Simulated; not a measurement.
# CaAlBr4: a trial structure relaxed, part 3 of 3

Where does this trial cell of CaAlBr4 go when cell and atoms are let free?

DFT PBE, scalar-relativistic, plane waves, PAW. Earlier steps stand in the parts before.

## Step 4: Changed: mp_grid.shift [0.5, 0.5, 0.5], n_extra_bands 4

The input, input.yaml:

```yaml
crystal:
  lattice:
    - [0.0, 4.5630469337, 4.5630469337]
    - [4.5630469337, 0.0, 4.5630469337]
    - [4.5630469337, 4.5630469337, 0.0]
  atoms:
    - { symbol: Ca, position: [0.5, 0.5, 0.5] }
    - { symbol: Al, position: [0.25, 0.25, 0.25] }
    - { symbol: Br, position: [0.874585171, 0.3762444869, 0.874585171] }
    - { symbol: Br, position: [0.874585171, 0.874585171, 0.874585171] }
    - { symbol: Br, position: [0.874585171, 0.874585171, 0.3762444869] }
    - { symbol: Br, position: [0.3762444869, 0.874585171, 0.874585171] }
basis:
  ecutwfc: 420
kpoints:
  mp_grid: { grid: [8, 8, 8], shift: [0.5, 0.5, 0.5] }
hamiltonian:
  xc: pbe
scf:
  occupations: { method: gaussian, width: 0.1 }
  n_extra_bands: 4
output:
  forces: true
  eigenvalues: true
  stress: true
```

Launch:

```bash
$ dft run input.yaml --threads 1 --pin off --max-ram 2048MiB --backend cpu --events-out ev --progress --plain --runs-dir out
```

What it wrote (excerpt; [...] marks lines left out):

```text
Warning: crystal.symmetry: narrowed to the stabiliser of the k-point mesh — unitary ops 24 → 6; excluded 18 operations that carry a point of the 8×8×8 mesh (shift [0.5, 0.5, 0.5]) off the mesh (the run samples exactly the mesh kpoints.mp_grid names, as under crystal.symmetry.detect: [...]
Warning: RAYON_NUM_THREADS=1 ignored (pool sized by the plan → 1); use --threads N
scf.n_extra_bands = 4 over 21 filled bands (N_el = 41.0): the run solves 25 bands
[...]
Pseudopotentials: kind: paw
Pseudopotential: Ca, paw, valence charge 10, recommended cutoff 420 eV (normal), Ca.paw
[...]
--- Forces (eV/Å), atoms counted from 1 ---
  atom   1  Ca     0.00024574     0.00024574     0.00024574
  atom   2  Al    -0.00011905    -0.00011905    -0.00011905
  atom   3  Br    -0.00038302     0.00024851    -0.00038302
  atom   4  Br     0.00039501     0.00039501     0.00039501
  atom   5  Br    -0.00038302    -0.00038302     0.00024851
  atom   6  Br     0.00024851    -0.00038302    -0.00038302
[...]
--- Stress (GPa, compression-positive) ---
        0.009175       0.002973       0.002973
        0.002973       0.009175       0.002973
        0.002973       0.002973       0.009175
  P = ⅓ Tr σ = 0.0092 GPa (0.092 kbar)
--- Band table (eV; the first three rows and the last of 60) ---
[... band rows left out ...]
[...]
```

Wall time 19 s (1 thread of Arm Neoverse V2, shared host); peak memory 0.5 GiB.

```tsv
run	ending	energy change	pressure (GPa)	gap (eV)	force (eV/Å)	cycles	time
step 3	converged	0	0.0	0.00	0.00	-	60 s
variant	converged	+0.3 meV/atom	0.0	0.00	0.00	8	19 s
```

Changing the k-point mesh and band count leaves the energy as it was (+0.3 meV/atom).

## Step 5: Relaxation repeated from the relaxed cell

The input, input.yaml:

```yaml
crystal:
  lattice:
    - [0.0, 4.5630469337, 4.5630469337]
    - [4.5630469337, 0.0, 4.5630469337]
    - [4.5630469337, 4.5630469337, 0.0]
  atoms:
    - { symbol: Ca, position: [0.5, 0.5, 0.5] }
    - { symbol: Al, position: [0.25, 0.25, 0.25] }
    - { symbol: Br, position: [0.874585171, 0.3762444869, 0.874585171] }
    - { symbol: Br, position: [0.874585171, 0.874585171, 0.874585171] }
    - { symbol: Br, position: [0.874585171, 0.874585171, 0.3762444869] }
    - { symbol: Br, position: [0.3762444869, 0.874585171, 0.874585171] }
basis:
  ecutwfc: 420
kpoints:
  mp_grid: { grid: [8, 8, 8] }
hamiltonian:
  xc: pbe
scf:
  occupations: { method: gaussian, width: 0.1 }
output:
  forces: true
  stress: true
  eigenvalues: true
  write_density: true
  write_potential: true
  elf: true
  volumetric_format: npy
relax:
  adjacent_minimum: "off"
  f_tol: 0.01
  max_steps: 80
  cell: { stress_tol: 0.05 }
```

Launch:

```bash
$ dft run input.yaml --threads 1 --pin off --max-ram 2048MiB --backend cpu --events-out ev --progress --plain --runs-dir out
```

What it wrote (excerpt; [...] marks lines left out):

```text
Warning: RAYON_NUM_THREADS=1 ignored (pool sized by the plan → 1); use --threads N
[...]
[... 5 set-up lines as earlier in the session ...]
[...]
Crystal: 6 atoms, lattice volume = 190.018 Å³
[...]
  atoms:
    - { symbol: Ca, position: [0.49999999999999994, 0.49999999999999994, 0.49999999999999994] }
    - { symbol: Al, position: [0.24999999999999997, 0.24999999999999997, 0.24999999999999997] }
    - { symbol: Br, position: [0.8745851710249999, 0.3762444869249999, 0.8745851710249999] }
    - { symbol: Br, position: [0.8745851710249999, 0.8745851710249999, 0.8745851710249999] }
    - { symbol: Br, position: [0.8745851710249999, 0.8745851710249999, 0.3762444869249999] }
    - { symbol: Br, position: [0.3762444869249999, 0.8745851710249999, 0.8745851710249999] }
```

It took 27 s on 1 thread of Arm Neoverse V2, shared host; peak memory 0.44 GiB.

Relaxation path:

| step | energy from step 1 (eV/cell) | largest force component (eV/Å) | pressure (GPa) | volume (Å³) |
| --- | --- | --- | --- | --- |
| 1 | 0.0000 | 0.0005 | 0.00 | 190.02 |
| 2 | 0.0000 | 0.0005 | 0.00 | 190.02 |

Step 1 is the start. Step 2 repeats the geometry before it on a plane-wave basis chosen anew for that cell, so its energy need not be comparable with the rows above.

Lengths and angles in the start's conventional setting:

|  | before | after | change |
| --- | --- | --- | --- |
| a (Å) | 9.126 | 9.126 | 0.0 % |
| b (Å) | 9.126 | 9.126 | 0.0 % |
| c (Å) | 9.126 | 9.126 | 0.0 % |
| volume (Å³/atom) | 31.67 | 31.67 | 0.0 % |
| shortest distance (Å) | 3.216 | 3.216 | 0.0 % |
| space group (0.01 Å) | F-43m | F-43m | same |

The run keeps the 24 symmetry operations of the start, so it could not have lowered the symmetry.

Axes a, b and c in the maps are those of this run's conventional cell (a, b, c = 9.126, 9.126, 9.126 Å).

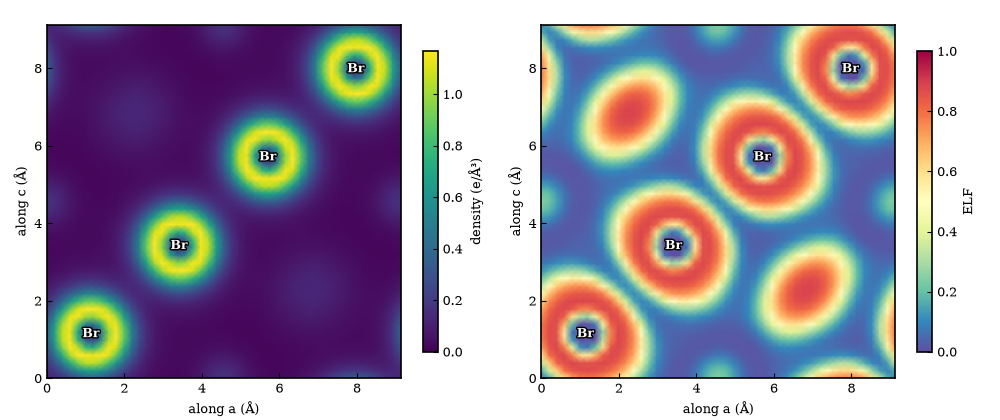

Density (left) and ELF (right) in a lattice plane of the grid's cell (edges 9.13 and 9.13 Å, at 0.125 of the third edge), which holds Br. Only atoms in the plane are labelled. Both are smooth fields of the valence electrons: close to the nuclei they are not physical.

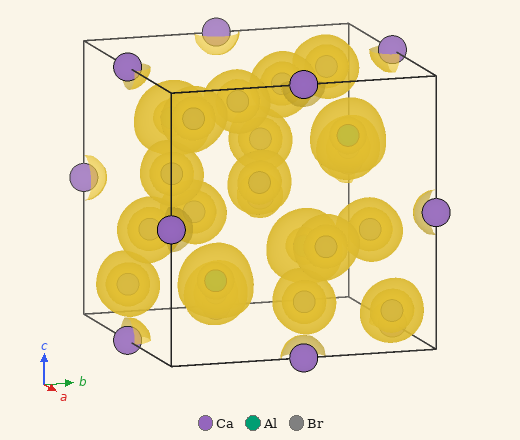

Surface of ELF = 0.83, drawn in one cell.

The highest ELF values outside the cores: 0.96 in the shell around Al, 1.0 Å from Al; 0.89 in the shell around Br, 0.8 Å from Br.

## Step 6: Results

What follows sums up all 3 parts. Changes of volume or cell count from the first structure of part 1.

| quantity | value |
| --- | --- |
| symmetry at the end (tolerance 0.05 Å) | space group F-43m (No. 216) |
| conventional cell | a = 9.126 Å, b = 9.126 Å, c = 9.126 Å, α = 90.00°, β = 90.00°, γ = 90.00° |
| volume | 31.67 Å³/atom |
| energy over the elements | -0.10 eV/atom |
| gap on the mesh | none (metal) |

The space group F-43m (No. 216) is kept, and the volume per atom grows by 6.2 % from the first guess. A negative formation energy is needed for stability but isn't enough; other structures and compounds were not set against it here. No finished test with a distortion of lower symmetry is shown, so the end may be a saddle point. The final runs have no spin polarisation, so no magnetic state was tried and one may lie lower.
